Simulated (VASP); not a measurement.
# H2CO with PBEsol: from relaxation to properties, part 5 of 9

Wanted: the relaxed cell of H2CO and its properties. The start is a computed cell from the Materials Project.

VASP 6.6.1; PBEsol; plane waves and PAW (H, C, O).

So far, gap on the k-mesh (eV): step 2 (relaxing cell and atoms (PBEsol)) 6.08.

**6. Density of states (PBEsol)**

Here the states are counted by energy and projected on the atoms. The mesh is finer than in the run before.

INCAR

```
SYSTEM = H2CO
PREC = Accurate
ENCUT = 520
EDIFF = 1E-06
NELM = 100
ISMEAR = -5
SIGMA = 0.05
LREAL = Auto
ALGO = Fast
GGA = PS
NBANDS = 88
LORBIT = 11
LWAVE = .FALSE.
LCHARG = .FALSE.
KPAR = 8
NEDOS = 2001
```

POSCAR

```
H2CO
1.0
    4.6672824672      2.6946567889      2.7024169027
   -4.6672824672      2.6946567889      2.7024169027
    0.0000000000     -5.3893135778      2.7024169027
H C O
12 6 6
Direct
    0.7381962262      0.4466305313      0.2368557559
    0.4466305313      0.2368557559      0.7381962262
    0.2368557559      0.7381962262      0.4466305313
    0.2381962262      0.7368557559      0.9466305313
    0.7368557559      0.9466305313      0.2381962262
    0.9466305313      0.2381962262      0.7368557559
    0.8114526817      0.6468711403      0.5275113833
    0.6468711403      0.5275113833      0.8114526817
    0.1468711403      0.3114526817      0.0275113833
    0.3114526817      0.0275113833      0.1468711403
    0.0275113833      0.1468711403      0.3114526817
    0.5275113833      0.8114526817      0.6468711403
    0.0091184385      0.1741950921      0.8904130547
    0.5091184385      0.3904130547      0.6741950921
    0.3904130547      0.6741950921      0.5091184385
    0.1741950921      0.8904130547      0.0091184385
    0.8904130547      0.0091184385      0.1741950921
    0.6741950921      0.5091184385      0.3904130547
    0.4822027244      0.6023781153      0.3151758562
    0.6023781153      0.3151758562      0.4822027244
    0.3151758562      0.4822027244      0.6023781153
    0.9822027244      0.8151758562      0.1023781153
    0.8151758562      0.1023781153      0.9822027244
    0.1023781153      0.9822027244      0.8151758562
```

KPOINTS

```
Automatic mesh
0
Gamma
6 6 6
0 0 0
```

PAW data sets: H, C and O (PBE family, release 64).

The run is started by

```
mpirun -np 8 vasp_std
```

The log of the run:

```text
[... set-up lines as in an earlier step ...]
 entering main loop
       N       E                     dE             d eps       ncg     rms          rms(c)
DAV:   1     0.279527012337E+03    0.27953E+03   -0.33111E+04  5632   0.742E+02
DAV:   2    -0.125663554827E+03   -0.40519E+03   -0.38601E+03  6912   0.198E+02
DAV:   3    -0.147677205102E+03   -0.22014E+02   -0.21728E+02  6696   0.418E+01
DAV:   4    -0.147867165404E+03   -0.18996E+00   -0.18988E+00  6496   0.435E+00
DAV:   5    -0.147868787274E+03   -0.16219E-02   -0.16218E-02  6488   0.377E-01    0.189E+01
RMM:   6    -0.141746652711E+03    0.61221E+01   -0.47959E+00  5661   0.566E+00    0.975E+00
RMM:   7    -0.140449506792E+03    0.12971E+01   -0.16966E+00  5969   0.347E+00    0.361E+00
RMM:   8    -0.140393484844E+03    0.56022E-01   -0.15854E-01  6748   0.118E+00    0.102E+00
RMM:   9    -0.140400870116E+03   -0.73853E-02   -0.15259E-02  6395   0.395E-01    0.231E-01
RMM:  10    -0.140403395018E+03   -0.25249E-02   -0.30106E-03  6420   0.176E-01    0.619E-02
RMM:  11    -0.140403701438E+03   -0.30642E-03   -0.44089E-04  6668   0.645E-02    0.396E-02
RMM:  12    -0.140403753621E+03   -0.52183E-04   -0.60766E-05  6974   0.278E-02    0.768E-03
RMM:  13    -0.140403759685E+03   -0.60641E-05   -0.13646E-05  6865   0.130E-02    0.722E-03
RMM:  14    -0.140403759161E+03    0.52441E-06   -0.24506E-06  6696   0.498E-03
   1 F= -.14040376E+03 E0= -.14040376E+03  d E =0.000000E+00
```

Run time: 1.9 min. Hardware: 8 MPI ranks of Intel Xeon Platinum 8259CL at 2.50GHz (Skylake/Cascade Lake), shared host; peak memory 4.4 GiB; 15 min of CPU time.

Parts of OUTCAR (step 6):

```text
   k-points           NKPTS =     32   k-points in BZ     NKDIM =     32   number of bands    NBANDS=     88

   NELECT =      72.0000    total number of electrons

 E-fermi :  -0.7672

 k-point     2 :       0.1667   -0.0000    0.0000
  band No.  band energies     occupation
    ...
     32      -1.9384      2.00000
     33      -1.9281      2.00000
     34      -1.6465      2.00000
     35      -1.6344      2.00000
     36      -0.8832      2.00000
     37       5.5274      0.00000
     38       5.8510      0.00000
     39       5.8780      0.00000
     40       6.0978      0.00000
     41       6.5125      0.00000
    ...

  Total       -0.0028721     -0.0028721     -0.0003084      0.0000000      0.0000000      0.0000000
  in kB       -0.0225648     -0.0225648     -0.0024232      0.0000000      0.0000000      0.0000000
  external PRESSURE =      -0.0158510 kB  Pullay stress =       0.0000000 kB

 POSITION                                       TOTAL-FORCE (eV/Angst)
 -----------------------------------------------------------------------------------
      1.36082      1.91621      3.84198         0.004262     -0.002565      0.002287
      0.97908     -2.13661      3.84198        -0.004352     -0.002408      0.002287
     -2.33990      0.22040      3.84198         0.000090      0.004973      0.002287
     -2.32738     -2.47426      5.19319        -0.000090      0.004973      0.002287
     -0.97908      3.25270      5.19319         0.004352     -0.002408      0.002287
      3.30646     -0.77845      5.19319        -0.004262     -0.002565      0.002287
      0.76815      1.08676      5.36655         0.004013     -0.003405      0.000987
      0.55709     -1.20862      5.36655        -0.004955     -0.001772      0.000987
     -0.76815      1.08676      1.31293        -0.004013     -0.003405      0.000987
      1.32523      0.12186      1.31293        -0.000943      0.005178      0.000987
     -0.55709     -1.20862      1.31293         0.004955     -0.001772      0.000987
     -1.32523      0.12186      5.36655         0.000943      0.005178      0.000987
     -0.77046     -4.30475      2.90166        -0.006022      0.001922     -0.001297
      0.55403     -1.20952      4.25287        -0.001346     -0.006177     -0.001297
     -1.32449      0.12495      4.25287        -0.004676      0.004254     -0.001297
     -3.34279      2.81961      2.90166         0.004676      0.004254     -0.001297
      4.11325      1.48514      2.90166         0.001346     -0.006177     -0.001297
      0.77046      1.08457      4.25287         0.006022      0.001922     -0.001297
     -0.56089      1.22399      3.78273        -0.007760     -0.002068     -0.001976
      1.34045     -0.12625      3.78273         0.002089      0.007754     -0.001976
     -0.77956     -1.09774      3.78273         0.005671     -0.005686     -0.001976
      0.77956      4.29157      5.13393        -0.005671     -0.005686     -0.001976
      3.32683     -2.82091      5.13393        -0.002089      0.007754     -0.001976
     -4.10639     -1.47067      5.13393         0.007760     -0.002068     -0.001976
 -----------------------------------------------------------------------------------
    total drift:                               -0.000000      0.000001      0.000349

  FREE ENERGIE OF THE ION-ELECTRON SYSTEM (eV)
  ---------------------------------------------------
  free  energy   TOTEN  =      -140.4037591611 eV

  energy  without entropy=     -140.4037591611  energy(sigma->0) =     -140.40375916

[... 9 parts as in an earlier step ...]

[... 7 further parts left out ...]
```

Numbers from this step:

- irreducible k-points: 32
- Fermi energy: -0.7672 eV
- pressure: -0.001585 GPa
- conduction bottom at k: 0.5, 0.1667, 0.1667
- least direct gap at k: -0.3333, 0.1667, 0.1667
- gap on the k-mesh: 6.094 eV
- least direct gap on the k-mesh: 6.128 eV

The density of states has structure finer than the step of the table below, so its rows give means over 1 eV, whole bins alone (the curve runs from -12.0 to 8.10 eV). Peaks (eV: height): total -11.9: 41.6, -7.3: 24.0, -6.1: 20.2, -0.9: 26.8; O p -11.9: 9.91, -7.3: 10.1, -2.2: 5.79, -0.9: 17.4; C p -7.3: 6.44, -6.1: 5.02, -5.9: 4.60, -4.3: 4.59; H s -11.9: 4.24, -6.1: 3.53, -5.9: 3.05, -4.3: 2.94; O s -11.9: 2.26, -9.2: 0.800, -8.7: 1.08, -5.1: 1.05.

States under -12.0 eV and over 8.1 eV are left out. Table of density of states by energy, zero at the valence-band top; means over each step; values in states/eV/cell:

| energy (eV) | total | O p | C p | H s | O s | C s | H p |
| --- | --- | --- | --- | --- | --- | --- | --- |
| -10 | 0 | 0 | 0 | 0 | 0 | 0 | 0 |
| -9 | 4.00 | 0.326 | 0.489 | 0.786 | 0.428 | 0.616 | 0.0582 |
| -8 | 1.41 | 0.413 | 0.346 | 0.150 | 0.0236 | 0.0129 | 0.0126 |
| -7 | 6.59 | 2.51 | 1.75 | 0.490 | 0.0400 | 0.0648 | 0.0504 |
| -6 | 8.00 | 1.76 | 2.06 | 1.41 | 0.122 | 0.174 | 0.106 |
| -5 | 7.71 | 2.45 | 1.27 | 0.987 | 0.422 | 0.242 | 0.0573 |
| -4 | 4.29 | 1.28 | 1.07 | 0.690 | 0.0713 | 0.0102 | 0.0435 |
| -3 | 0.318 | 0.113 | 0.0570 | 0.0534 | 0.00811 | 3.5e-4 | 0.00191 |
| -2 | 7.99 | 3.01 | 1.45 | 1.29 | 0.232 | 0.0109 | 0.0567 |
| -1 | 10.1 | 6.34 | 0.360 | 0.649 | 0.0151 | 0.0465 | 0.0332 |
| 0 | 1.56 | 0.799 | 0.114 | 0.243 | 0.00487 | 0.00235 | 0.00720 |
| 1 | 0 | 0 | 0 | 0 | 0 | 0 | 0 |
| 2 | 0 | 0 | 0 | 0 | 0 | 0 | 0 |
| 3 | 0 | 0 | 0 | 0 | 0 | 0 | 0 |
| 4 | 0 | 0 | 0 | 0 | 0 | 0 | 0 |
| 5 | 0 | 0 | 0 | 0 | 0 | 0 | 0 |
| 6 | 4.00 | 0.148 | 0.505 | 0.0390 | 0.232 | 0.154 | 0.140 |
| 7 | 5.07 | 0.291 | 0.672 | 0.0424 | 0.286 | 0.172 | 0.178 |

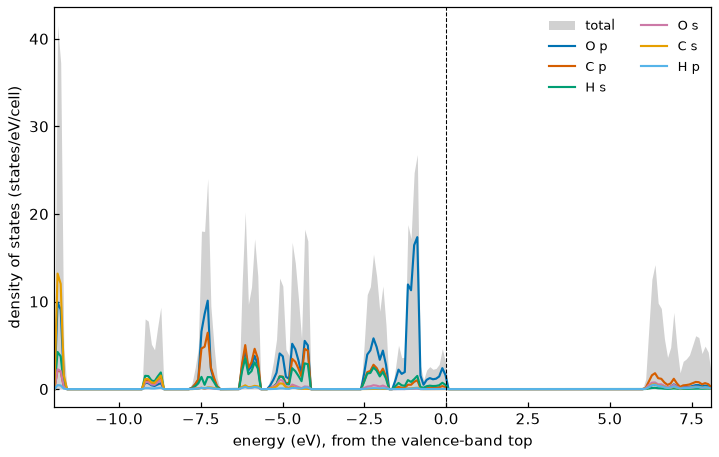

Density of states against energy.

The gap on this mesh is 6.09 eV. In the top eV of the valence band the largest shares in the PAW spheres are O p 61 % and H s 8 %. The rest lies in smaller channels or between the spheres.

**7. Volume scan with PBEsol, volume scale 0.94**

An equation of state needs energies on both sides of the minimum, all on one mesh and cutoff.

INCAR

```
SYSTEM = H2CO
PREC = Accurate
ENCUT = 520
EDIFF = 1E-06
NELM = 100
ISMEAR = 0
SIGMA = 0.05
LREAL = Auto
ALGO = Fast
GGA = PS
NBANDS = 60
LORBIT = 11
LWAVE = .FALSE.
LCHARG = .FALSE.
KPAR = 8
ISIF = 2
```

POSCAR, as its differences from that of step 6:

```diff
@@ -2,5 +2,5 @@
 1.0
-    4.6672824672      2.6946567889      2.7024169027
-   -4.6672824672      2.6946567889      2.7024169027
-    0.0000000000     -5.3893135778      2.7024169027
+    4.5720050703      2.6396483582      2.6472500578
+   -4.5720050703      2.6396483582      2.6472500578
+    0.0000000000     -5.2792967163      2.6472500578
 H C O
```

KPOINTS

```
Automatic mesh
0
Gamma
4 4 4
0 0 0
```

The run is started by

```
mpirun -np 8 vasp_std
```

The log of the run:

```text
[... set-up lines as in an earlier step ...]
 entering main loop
       N       E                     dE             d eps       ncg     rms          rms(c)
DAV:   1     0.340692663348E+03    0.34069E+03   -0.35698E+04  1560   0.110E+03
DAV:   2    -0.118203541163E+03   -0.45890E+03   -0.43878E+03  1988   0.259E+02
DAV:   3    -0.147898773901E+03   -0.29695E+02   -0.29470E+02  1952   0.659E+01
DAV:   4    -0.148280834999E+03   -0.38206E+00   -0.38116E+00  2088   0.816E+00
DAV:   5    -0.148285919191E+03   -0.50842E-02   -0.50811E-02  1924   0.903E-01    0.197E+01
RMM:   6    -0.141494439710E+03    0.67915E+01   -0.79086E+00  1714   0.982E+00    0.101E+01
RMM:   7    -0.140106376484E+03    0.13881E+01   -0.35743E+00  1823   0.651E+00    0.368E+00
RMM:   8    -0.140056893501E+03    0.49483E-01   -0.24758E-01  2020   0.202E+00    0.957E-01
RMM:   9    -0.140062554995E+03   -0.56615E-02   -0.43543E-02  2020   0.818E-01    0.262E-01
RMM:  10    -0.140064834214E+03   -0.22792E-02   -0.81436E-03  1897   0.357E-01    0.116E-01
RMM:  11    -0.140064660833E+03    0.17338E-03   -0.14183E-03  2075   0.146E-01    0.501E-02
RMM:  12    -0.140064729868E+03   -0.69035E-04   -0.76859E-04  2120   0.978E-02    0.355E-02
RMM:  13    -0.140064722285E+03    0.75824E-05   -0.13718E-04  1957   0.442E-02    0.887E-03
RMM:  14    -0.140064724224E+03   -0.19385E-05   -0.24177E-05  2122   0.172E-02    0.706E-03
RMM:  15    -0.140064724144E+03    0.79637E-07   -0.67486E-06  1942   0.890E-03
   1 F= -.14006472E+03 E0= -.14006472E+03  d E =-.185630E-20
```

Elapsed: 44 s, on 8 MPI ranks; peak memory 3 GiB; 5.7 min of CPU time.

Parts of OUTCAR (step 7):

```text
   ENCUT  =  520.0 eV  38.22 Ry    6.18 a.u.  10.98 10.98 10.98*2*pi/ulx,y,z

   NELECT =      72.0000    total number of electrons

 E-fermi :  -0.0583

 k-point     1 :       0.0000    0.0000    0.0000
  band No.  band energies     occupation
    ...
     32      -1.6562      2.00000
     33      -1.6562      2.00000
     34      -1.2984      2.00000
     35      -1.2984      2.00000
     36      -0.3826      2.00000
     37       6.1176      0.00000
     38       6.5450      0.00000
     39       6.5450      0.00000
     40       6.9084      0.00000
     41       6.9084      0.00000
    ...

  Total       11.6031817     11.6031817      7.9793779      0.0000000      0.0000000     -0.0000000
  in kB       96.9814516     96.9814516     66.6930566      0.0000000      0.0000000     -0.0000000
  external PRESSURE =      86.8853200 kB  Pullay stress =       0.0000000 kB

 POSITION                                       TOTAL-FORCE (eV/Angst)
 -----------------------------------------------------------------------------------
      1.33304      1.87709      3.76355         0.439481      0.617587     -0.222666
      0.95909     -2.09299      3.76355         0.315106     -0.689395     -0.222666
     -2.29213      0.21590      3.76355        -0.754587      0.071808     -0.222666
     -2.27987     -2.42375      5.08717         0.754587      0.071808     -0.222666
     -0.95909      3.18630      5.08717        -0.315106     -0.689395     -0.222666
      3.23897     -0.76255      5.08717        -0.439481      0.617587     -0.222666
      0.75247      1.06457      5.25700         0.036637      0.042527      0.759989
      0.54571     -1.18394      5.25700         0.018511     -0.052992      0.759989
     -0.75247      1.06457      1.28613        -0.036637      0.042527      0.759989
      1.29818      0.11937      1.28613         0.055148      0.010465      0.759989
     -0.54571     -1.18394      1.28613        -0.018511     -0.052992      0.759989
     -1.29818      0.11937      5.25700        -0.055148      0.010465      0.759989
     -0.75473     -4.21687      2.84242        -0.254003      0.337969      0.056283
      0.54272     -1.18483      4.16605         0.165688     -0.388958      0.056283
     -1.29745      0.12240      4.16605        -0.419691      0.050989      0.056283
     -3.27455      2.76205      2.84242         0.419691      0.050989      0.056283
      4.02928      1.45482      2.84242        -0.165688     -0.388958      0.056283
      0.75473      1.06243      4.16605         0.254003      0.337969      0.056283
     -0.54944      1.19901      3.70551        -0.423002      0.914866     -0.593607
      1.31309     -0.12367      3.70551         1.003798     -0.091103     -0.593607
     -0.76365     -1.07533      3.70551        -0.580796     -0.823763     -0.593607
      0.76365      4.20396      5.02913         0.580796     -0.823763     -0.593607
      3.25891     -2.76332      5.02913        -1.003798     -0.091103     -0.593607
     -4.02256     -1.44064      5.02913         0.423002      0.914866     -0.593607
 -----------------------------------------------------------------------------------
    total drift:                               -0.000000     -0.000000      0.030717

  FREE ENERGIE OF THE ION-ELECTRON SYSTEM (eV)
  ---------------------------------------------------
  free  energy   TOTEN  =      -140.0647241442 eV

  energy  without entropy=     -140.0647241442  energy(sigma->0) =     -140.06472414

[... 4 parts as in an earlier step ...]

[... 12 further parts left out ...]
```

The scan keeps the cell's shape and the fractional positions fixed.

This step gave:

```yaml
scf_cycles: 15
bands: 60
irreducible_k_points: 13
free_energy_toten: -140.0647 eV
fermi_energy: -0.0583 eV
pressure: 8.689 GPa
valence_top_at_k: -0.25, 0.25, 0
conduction_bottom_at_k: 0.5, 0.25, 0.25
least_direct_gap_at_k: 0.5, 0.25, 0.25
gap_on_the_k_mesh: 6.229 eV
least_direct_gap_on_the_k_mesh: 6.249 eV
```

Force by atom:

| atom | x (eV/Å) | y (eV/Å) | z (eV/Å) | size |
| --- | --- | --- | --- | --- |
| H1 | 0.44 | 0.62 | -0.22 | 0.79 |
| H2 | 0.32 | -0.69 | -0.22 | 0.79 |
| H3 | -0.75 | 0.07 | -0.22 | 0.79 |
| H4 | 0.75 | 0.07 | -0.22 | 0.79 |
| H5 | -0.32 | -0.69 | -0.22 | 0.79 |
| H6 | -0.44 | 0.62 | -0.22 | 0.79 |
| H7 | 0.04 | 0.04 | 0.76 | 0.76 |
| H8 | 0.02 | -0.05 | 0.76 | 0.76 |
| H9 | -0.04 | 0.04 | 0.76 | 0.76 |
| H10 | 0.06 | 0.01 | 0.76 | 0.76 |
| H11 | -0.02 | -0.05 | 0.76 | 0.76 |
| H12 | -0.06 | 0.01 | 0.76 | 0.76 |
| C13 | -0.25 | 0.34 | 0.06 | 0.43 |
| C14 | 0.17 | -0.39 | 0.06 | 0.43 |
| C15 | -0.42 | 0.05 | 0.06 | 0.43 |
| C16 | 0.42 | 0.05 | 0.06 | 0.43 |
| C17 | -0.17 | -0.39 | 0.06 | 0.43 |
| C18 | 0.25 | 0.34 | 0.06 | 0.43 |
| O19 | -0.42 | 0.91 | -0.59 | 1.17 |
| O20 | 1.00 | -0.09 | -0.59 | 1.17 |
| O21 | -0.58 | -0.82 | -0.59 | 1.17 |
| O22 | 0.58 | -0.82 | -0.59 | 1.17 |
| O23 | -1.00 | -0.09 | -0.59 | 1.17 |
| O24 | 0.42 | 0.91 | -0.59 | 1.17 |

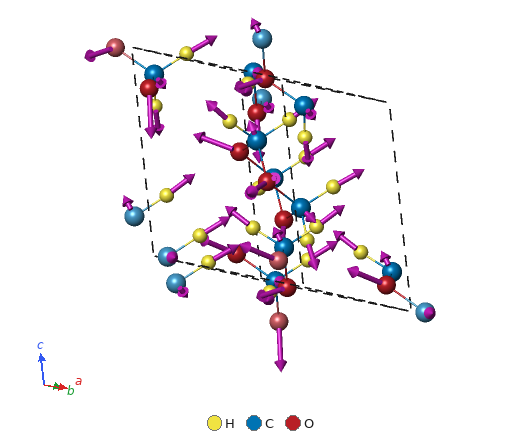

Force as arrows, the longest 1.17 eV/Å. Some periodic images of atoms are drawn too.

The pressure here is 8.69 GPa.

[end of part 5 of 9]

[Lines on the potential files, build, host, timing and source positions are cut from VASP's logs without a mark.]

[Logs are printed without paths, hosts, clocks, repeated set-up lines and the standing remarks that a program may print on its own settings, such as how far it seeks lower states.]

[Hosts, paths, dates, database ids (printed as entryN), source tags and the programs' standing remarks are cut or masked in the printed files.]

[A measured line is paired with the nearest computed mode of its activity, which favours agreement.]

[In band tables of VASP the shares of atoms and orbitals are scaled to a sum of 1 inside the atoms' spheres.]
